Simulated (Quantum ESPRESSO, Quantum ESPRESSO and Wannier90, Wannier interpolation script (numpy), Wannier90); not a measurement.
# FePt: Hall response under strain

Aim: follow the Hall conductivities of FePt as the cell is strained.

Program: Quantum ESPRESSO and Wannier90. Level of theory: PBE, plane waves, spinors with spin–orbit coupling; Wannier interpolation. Results are calculated unless marked as measured.

### Step 1. Set-up

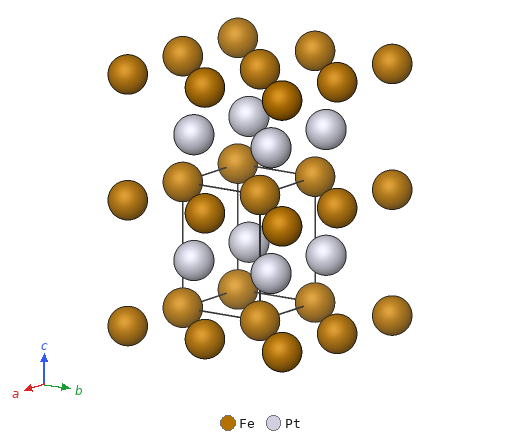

The starting structure, seen from a free direction (iron orange, platinum light grey). 2×2×2 cells are drawn. Some periodic images of atoms are drawn too.

The cell is taken from the Crystallography Open Database. 

### Step 2. SCF on spinors, Quantum ESPRESSO

Anomalous and spin Hall currents need spin–orbit coupling here, so the states are spinors from the start. The run fixes the density and the energy scale for the windows of the Wannier step. With the coupling on, the direction of the moments lowers the symmetry and decides which components may be finite.

Starting order: parallel moments, majority spin along (0.00, 0.00, 1.00).

File scf.in:

```
&control
  calculation = 'scf', prefix = 'w', outdir = './tmp', pseudo_dir = './pseudo'
/
&system
  ibrav = 0, nat = 2, ntyp = 2
  ecutwfc = 77
  occupations = 'smearing', smearing = 'fd', degauss = 0.003675
  nbnd = 55
  noncolin = .true., lspinorb = .true.
  starting_magnetization(1) = 0.281, angle1(1) = 0.0000, angle2(1) = 0.0000
/
&electrons
  conv_thr = 1e-09, mixing_beta = 0.4, mixing_mode = 'plain', electron_maxstep = 100
/
CELL_PARAMETERS angstrom
 2.72350000 0.00000000 0.00000000
 0.00000000 2.72350000 0.00000000
 0.00000000 0.00000000 3.72000000
ATOMIC_SPECIES
 Fe 1.0 Fe.upf
 Pt 1.0 Pt.upf
ATOMIC_POSITIONS crystal
 Fe 0.00000000 0.00000000 0.00000000
 Pt 0.50000000 0.50000000 0.50000000
K_POINTS automatic
 8 8 6 0 0 0
```

Launch:

```bash
$ OMP_NUM_THREADS=1 mpirun -n 8 pw.x -nk 8 -in scf.in > scf.out
```

The program printed:

```text
[excerpt: banner, timings and solver notes left out]
Program PWSCF v.7.5 starts
     bravais-lattice index     =            0
     lattice parameter (alat)  =       5.1467  a.u.
     unit-cell volume          =     186.2063 (a.u.)^3
     number of atoms/cell      =            2
     number of atomic types    =            2
     number of electrons       =        34.00
     number of Kohn-Sham states=           55
[...]
Called by *egterg:
     Called by h_psi:
                                        0.00s GPU  (     375 calls)
     General routines
     Parallel routines
=------------------------------------------------------------------------------=
   JOB DONE.
=------------------------------------------------------------------------------=
=------------------------------------------------------------------------------=
   JOB DONE.
=------------------------------------------------------------------------------=
[key lines of the parts left out:]
total magnetization       =    -0.00    -0.00     3.36 Bohr mag/cell
!    total energy              =    -512.30973995 Ry
the Fermi energy is    20.6895 ev
convergence has been achieved in  12 iterations
```

Run time: 26 s. Hardware: 8 MPI ranks of AMD EPYC 7B13 (Zen 3), shared host.

Numbers from this step:

* Fermi energy: 20.69 eV
* magnetization: 0, 0, 3.36 μB
* absolute magnetization: 3.54 μB

The run ends ferromagnetic, in the typed pattern.

### Step 3. Non-self-consistent run

This interface needs every point of a uniform mesh, without symmetry, and many empty states for the outer window.

File nscf.in:

```
&control
  calculation = 'nscf', prefix = 'w', outdir = './tmp', pseudo_dir = './pseudo', verbosity = 'low'
/
&system
  ibrav = 0, nat = 2, ntyp = 2
  ecutwfc = 77
  occupations = 'smearing', smearing = 'fd', degauss = 0.003675
  nbnd = 90
  noncolin = .true., lspinorb = .true.
  starting_magnetization(1) = 0.281, angle1(1) = 0.0000, angle2(1) = 0.0000
  nosym = .true., noinv = .true.
/
&electrons
  conv_thr = 1e-09, mixing_beta = 0.4, mixing_mode = 'plain', electron_maxstep = 100, diago_full_acc = .true.
/
CELL_PARAMETERS angstrom
 2.72350000 0.00000000 0.00000000
 0.00000000 2.72350000 0.00000000
 0.00000000 0.00000000 3.72000000
ATOMIC_SPECIES
 Fe 1.0 Fe.upf
 Pt 1.0 Pt.upf
ATOMIC_POSITIONS crystal
 Fe 0.00000000 0.00000000 0.00000000
 Pt 0.50000000 0.50000000 0.50000000
K_POINTS crystal
100
 0.0000000000 0.0000000000 0.0000000000 0.01000000
 0.0000000000 0.0000000000 0.2500000000 0.01000000
 0.0000000000 0.0000000000 0.5000000000 0.01000000
 ... (the rest of the uniform mesh)
```

Launch:

```bash
$ OMP_NUM_THREADS=1 mpirun -n 8 pw.x -nk 8 -in nscf.in > nscf.out
```

The program printed:

```text
[excerpt: banner, timings and solver notes left out]
[banner, memory and clock lines left out]
     bravais-lattice index     =            0
     lattice parameter (alat)  =       5.1467  a.u.
     unit-cell volume          =     186.2063 (a.u.)^3
     number of atoms/cell      =            2
     number of atomic types    =            2
     number of electrons       =        34.00
     number of Kohn-Sham states=           90
     kinetic-energy cutoff     =      77.0000  Ry
     charge density cutoff     =     308.0000  Ry
[...]
new r_m :   0.4055 (alat units)  2.0870 (a.u.) for type    2
     The potential is recalculated from file :
     ./tmp/w.save/charge-density
     Starting wfcs are   40 randomized atomic wfcs +   50 random wfcs
     Band Structure Calculation
     End of band structure calculation
     Number of k-points >= 100: set verbosity='high' to print the bands.
     the Fermi energy is    20.7068 ev
     (compare with:    20.6895 eV, computed in scf)
     XML data file, pseudopotentials, collected wavefunctions
                                        0.00s GPU  (     444 calls)
                                        0.00s GPU  (     444 calls)
```

It took 45 s on 8 MPI ranks; 6 min of CPU time.

### Step 4. The interface to Wannier90

Overlaps between neighbouring points give spreads and the position operator; the spin matrices serve the spin current.

File pw2wan.in:

```
&inputpp
  outdir = './tmp', prefix = 'w', seedname = 'w'
  write_mmn = .true., write_amn = .true., write_spn = .true., spn_formatted = .true.
/
```

Launch:

```bash
$ OMP_NUM_THREADS=1 mpirun -n 8 pw2wannier90.x -in pw2wan.in > pw2wannier90.out
```

The program printed:

```text
[excerpt: banner, timings and solver notes left out]
[banner, memory and clock lines left out]
     Reading nscf_save data
     ./tmp/w.save/
     IMPORTANT: XC functional enforced from input :
     Exchange-correlation= PBE
                           (   1   4   3   4   0   0   0)
     Any further DFT definition will be discarded
     Please, verify this is what you really want
     Reading collected, re-writing distributed wavefunctions
      Spin CASE ( non-collinear )
  Wannier mode is: standalone
  -----------------
  *** Reading nnkp
  -----------------
[...]
0.000000    0.000000    0.000000  1  1  1    1.000000
[... cut ...]
  *** Compute  A projections
  Number of local k points =      100
  AMN calculated
  ---------------
  *** Compute  M
  ---------------
  Number of local k points =      100
  MMN calculated
  ------------------
  *** Compute  Spin
  ------------------
  Number of local k points =      100
  SPIN calculated
  *** Orbital terms are not computed
  *** SHC terms are not computed
  ----------------
  *** Write bands
  ----------------
  *** Plot info is not printed
  *** Parity info is not printed
  ------------
  *** Stop pp
  ------------
     Internal routines:
     Internal routines:
```

Wall time 17 s (8 MPI ranks).

### Step 5. Wannier90

The subspace is chosen for smoothness across the zone with the frozen states kept; with no localisation steps the functions are the projections of the trial orbitals on that subspace.

File w.win:

```
num_wann = 36
num_bands = 74
exclude_bands = 1-16
dis_win_max = 65.37
dis_froz_max = 23.69
dis_num_iter = 100
dis_conv_tol = 1e-7
dis_mix_ratio = 0.8
num_iter = 0
conv_tol = 1e-6
conv_window = 4
num_print_cycles = 50
guiding_centres = true
spinors = true
spn_formatted = true
write_u_matrices = true
begin projections
f=0.000000,0.000000,0.000000:s;p;d
f=0.500000,0.500000,0.500000:s;p;d
end projections
begin unit_cell_cart
ang
 2.72350000 0.00000000 0.00000000
 0.00000000 2.72350000 0.00000000
 0.00000000 0.00000000 3.72000000
end unit_cell_cart
begin atoms_frac
Fe 0.00000000 0.00000000 0.00000000
Pt 0.50000000 0.50000000 0.50000000
end atoms_frac
mp_grid = 5 5 4
begin kpoints
 0.0000000000 0.0000000000 0.0000000000
 0.0000000000 0.0000000000 0.2500000000
 0.0000000000 0.0000000000 0.5000000000
 ... (the rest of the uniform mesh)
end kpoints
```

Launch:

```bash
$ OMP_NUM_THREADS=1 mpirun -n 8 wannier90.x w > wannier90.out
```

The program printed:

```text
[excerpt: banners, tables of k-points and intermediate centres left out]
                                    SYSTEM
                                    ------
                              Lattice Vectors (Ang)
                    a_1     2.723500   0.000000   0.000000
                    a_2     0.000000   2.723500   0.000000
                    a_3     0.000000   0.000000   3.720000
                   Unit Cell Volume:      27.59292  (Ang^3)
                        Reciprocal-Space Vectors (Ang^-1)
                    b_1     2.307026   0.000000   0.000000
[...]
 All done: wannier90 exiting
```

Read from the output:

| Quantity | Value |
| --- | --- |
| gauge-invariant spread | 24.16 Å² |
| diagonal spread | 4.97e-4 Å² |
| off-diagonal spread | 18.69 Å² |
| total spread | 42.85 Å² |

Interpolated by postw90 (geninterp) along a path through the zone, the model misses the run's bands near the Fermi energy by 18 meV r.m.s. (131 meV at most).

### Step 6. Sums over the zone

Now the model is summed over the zone. Several meshes show the convergence; the finer ones use the symmetry of the state to skip equivalent points.

A script takes Wannier90's subspace and gauge as they are, with no iterations of its own, and reads the exact spin matrices. Pairs of states closer than 0.02 eV are damped in the spin and orbital sums (the key broadening serves the optics alone). Meshes are rounded to multiples of the Wannier mesh, and the results are averaged over the point group, which imposes its zeros and equalities. Vectors are given as (σ_yz, σ_zx, σ_xy). The axis is that of the majority spin, which the programs print as a positive magnetization (up less down electrons); the magnetic moment of electrons points against their spin, so papers that count along it give the other sign.

File berry.in:

```
seed = w
model = wannier90
reduce_mesh = true
fermi_energy = 20.68951
temperature = 300
threads = 8
electrons = 18
moments = 0.000 -0.000 3.030  -0.000 0.000 0.396
meshes = 35 35 28  75 75 60  110 110 88
outer_window = 10.87 65.37
frozen_window = 10.87 23.69
broadening = 0.1
plane = -0.0 -0.5 -0.5  0 1 0  0 0 1
plane_points = 61
node_window = 0.2
node_mesh = 14
```

Launch:

```bash
$ python berry.py berry.in
```

The program printed:

```text
Wannier interpolation of Berry-phase quantities

 bands 74, functions 36, k-points 100 (5 5 4), neighbours 6
 states in the outer window: 66 to 72; frozen: 20 to 24
 subspace: Omega_I = 24.1570 A^2 [...]; least singular value of the projections 1.56e-01; [...]; share on the trial orbitals 0.9885
 total spread 42.8497 A^2
   n      centre (A)                     spread (A^2)
   1    0.0000    0.0000    0.0000     1.5739
   2    0.0000    0.0000    0.0000     1.6370
   3    0.0000    0.0000    0.0000     1.6276
   4    0.0000    0.0000    0.0000     1.7115
   5    0.0000    0.0000    0.0000     1.5980
   6    0.0000    0.0000    0.0000     1.6614
[...]
sums are averaged over 16 operations of the point group (8 with time reversal)
 Fermi level of the model for 18 electrons at 300 K: 20.7543 eV (+65 meV from the typed one)
 model ready after 8 s

 anomalous Hall conductivity at the Fermi level (S/cm)
   mesh            T = 0: yz          zx          xy    |  T: yz          zx          xy       seconds   points summed
   35   35   28          0.0         0.0      -847.5  |         0.0         0.0      -818.4      10.3     34300
   75   75   60          0.0         0.0      -801.7  |         0.0         0.0      -818.4       8.7     28800
  110  110   88          0.0         0.0      -816.7  |         0.0         0.0      -825.1      26.3     93600
 mesh 35 35 28: spin Hall z:xy x:yz y:zx     352.0     871.6     295.0; orbital    1465.6     954.7    1003.4; Nernst   0.000   0.000  -0.543
 mesh 75 75 60: spin Hall z:xy x:yz y:zx     347.9     925.2     286.4; orbital    1444.5     990.1    1008.5; Nernst   0.000   0.000  -0.290
 mesh 110 110 88: spin Hall z:xy x:yz y:zx     343.3     939.9     287.6; orbital    1446.0     999.0    1010.6; Nernst   0.000   0.000  -0.551
 largest part removed by the averaging on the shifted mesh 35 35 28 (noise of model and mesh): ahc 2, shc 111, ohc 56

 at the Fermi level, T = 300 K: states below 18.000, density of states 1.340 /eV a cell
 anomalous Nernst conductivity yz zx xy (A/(m K)):     0.000     0.000    -0.551
 plasma energies xx yy zz (eV):    6.473    6.473    5.538
 spin moment of the model (muB):    0.000    0.000    3.330
 orbital moment about the atoms (muB):   0.0000   0.0000   0.1467
 spin Hall conductivity ((hbar/e) S/cm); rows current, columns field
   x         0.0        0.0        0.0
             0.0        0.0      939.9
             0.0     -287.6        0.0
   y         0.0        0.0     -939.9
             0.0        0.0        0.0
           287.6        0.0        0.0
   z         0.0      343.3        0.0
          -343.3        0.0        0.0
             0.0        0.0        0.0
 orbital (atom-centred) Hall conductivity ((hbar/e) S/cm); rows current, columns field
   x         0.0        0.0        0.0
             0.0        0.0      999.0
             0.0    -1010.6        0.0
   y         0.0        0.0     -999.0
             0.0        0.0        0.0
          1010.6        0.0        0.0
   z         0.0     1446.0        0.0
         -1446.0        0.0        0.0
             0.0        0.0        0.0
[...]
curvature map on 61 x 61 points: largest |Omega| x y z (A^2)        0.0      264.4      384.7

 touching points of neighbouring bands within 0.2 eV: 9 found (3 s; the search isn't exhaustive)
    k (fractional)              lower band  E-EF (eV)  Chern number
  -0.2568  -0.2568  -0.1262       18       0.168 line or unresolved
   0.2568   0.2568   0.1262       18       0.168 line or unresolved
   0.2568   0.2568  -0.1262       18       0.168 line or unresolved
  -0.2568   0.2568   0.1262       18       0.168 line or unresolved
   0.2568  -0.2568   0.1262       18       0.168 line or unresolved
  -0.2568   0.2568  -0.1262       18       0.168 line or unresolved
   0.2568  -0.2568  -0.1262       18       0.168 line or unresolved
  -0.2568  -0.2568   0.1262       18       0.168 line or unresolved
   0.0000   0.0000  -0.2042       19       0.077       +1

 done after 60 s
```

Run time: 60 s. Hardware: 8 threads; peak memory 0.47 GiB; 6.7 min of CPU time.

Counting electrons on the dense mesh moves the Fermi energy by +65 meV from the typed one; the mesh and smearing of the self-consistent run and the miss of the model all enter. All sums of the script use the moved value.

The model follows the run's bands within 1.5 eV of the Fermi energy to 18 meV r.m.s. and 131 meV at worst, inside the 50 and 400 meV that were set as limits.

On the meshes from coarse to fine the Hall conductivity along the spin axis at 300 K reads -818, -818 and -825 S/cm. The last step changes it by under 1 %, so at the Fermi energy the sum has settled for this model.

On the meshes from coarse to fine the spin Hall component z:xy at 300 K reads 352, 348 and 343 (hbar/e) S/cm. The last step changes it by about 1 %, so at the Fermi energy the sum has settled for this model.

T = 300 K, mesh [110, 110, 88]. Anomalous Hall conductivity, xy against shift of the Fermi energy, zero at the neutral filling:

```
shift of the Fermi energy (eV)  anomalous Hall conductivity, xy (S/cm)
                          -1.4                                   -1398
                          -1.2                                   -1445
                          -1.0                                   -1581
                          -0.8                                   -2041
                          -0.6                                   -2156
                          -0.4                                   -1306
                          -0.2                                   -1044
                           0.0                                    -825
                           0.2                                    -668
                           0.4                                    -340
                           0.6                                     102
                           0.8                                   -72.4
                           1.0                                     266
                           1.2                                    1108
                           1.4                                    1086
```

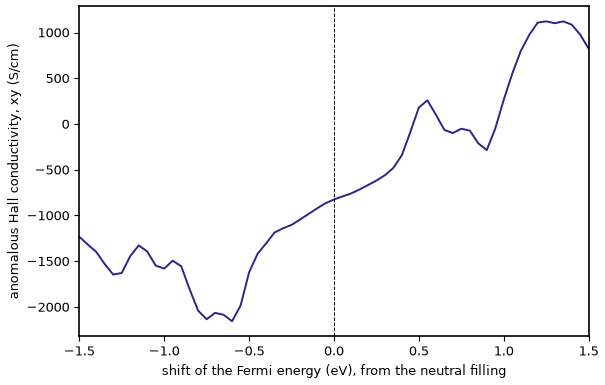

Anomalous Hall conductivity, xy, plotted against shift of the Fermi energy.

T = 300 K, mesh [110, 110, 88]. Table of spin Hall conductivity, z:xy by shift of the Fermi energy, zero at the neutral filling:

```csv
shift of the Fermi energy (eV),"spin Hall conductivity, z:xy ((hbar/e) S/cm)"
-1.4,868
-1.2,739
-1.0,516
-0.8,472
-0.6,891
-0.4,681
-0.2,429
0.0,343
0.2,325
0.4,347
0.6,416
0.8,443
1.0,625
1.2,641
1.4,685
```

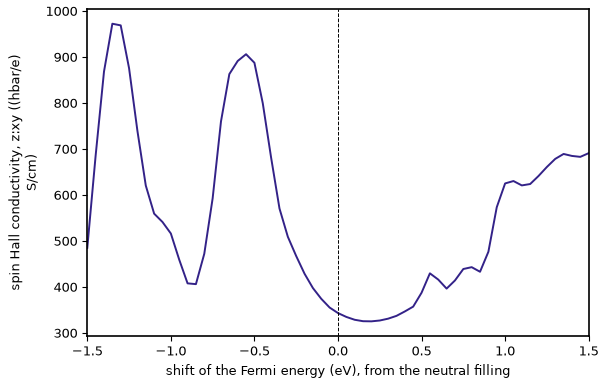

Spin Hall conductivity, z:xy against shift of the Fermi energy.

### Step 7. SCF on spinors, Quantum ESPRESSO

The cell is changed (volume strain -0.060, counted from the unstrained cell), and the chain is run anew.

Starting order: parallel moments, majority spin along (0.00, 0.00, 1.00).

The cell differs from the one that the last finished run ended in (a 2.724 → 2.668 Å, b 2.724 → 2.668 Å, c 3.720 → 3.644 Å).

Edit scf.in of step 2 so:

```diff
@@ -15,5 +15,5 @@
 CELL_PARAMETERS angstrom
- 2.72350000 0.00000000 0.00000000
- 0.00000000 2.72350000 0.00000000
- 0.00000000 0.00000000 3.72000000
+ 2.66790277 0.00000000 0.00000000
+ 0.00000000 2.66790277 0.00000000
+ 0.00000000 0.00000000 3.64406032
 ATOMIC_SPECIES
```

Launch:

```bash
$ OMP_NUM_THREADS=1 mpirun -n 8 pw.x -nk 8 -in scf.in > scf.out
```

The program printed:

```text
[excerpt: banner, timings and solver notes left out]
[banner, memory and clock lines left out]
     bravais-lattice index     =            0
     lattice parameter (alat)  =       5.0416  a.u.
     unit-cell volume          =     175.0339 (a.u.)^3
     number of atoms/cell      =            2
     number of atomic types    =            2
     number of electrons       =        34.00
[...]
xc contribution           =     -83.41793177 Ry
     ewald contribution        =    -376.66521841 Ry
     total magnetization       =    -0.00     0.00     3.27 Bohr mag/cell
     absolute magnetization    =     3.43 Bohr mag/cell
     convergence has been achieved in  12 iterations
     XML data file, charge density, pseudopotentials, collected wavefunctions
                                        0.00s GPU  (     353 calls)
                                        0.00s GPU  (     353 calls)
[key lines of the parts left out:]
!    total energy              =    -512.30093011 Ry
the Fermi energy is    22.3292 ev
```

It took 25 s on 8 MPI ranks; 3.3 min of CPU time.

This step gave:

```
Fermi energy           : 22.33 eV
magnetization          : 0, 0, 3.27 μB
absolute magnetization : 3.43 μB
```

The run ends ferromagnetic, in the typed pattern.

(Continued in part 2 of 2.)

[Logs and program files are shortened in this print: banners, set-up blocks, solver, clock and traceback lines can be left out without a mark of their own.]

[Logs are printed without paths, hosts, clocks, repeated set-up lines and the standing remarks that a program may print on its own settings, such as how far it seeks lower states.]

[Hosts, paths, dates, database ids (printed as entryN), source tags and the programs' standing remarks are cut or masked in the printed files.]

[Where a cell is said to come from a database of computed structures, the database is the Materials Project.]

[Lattice constants of own cells that a recipe calls measured were typed without a cited source.]
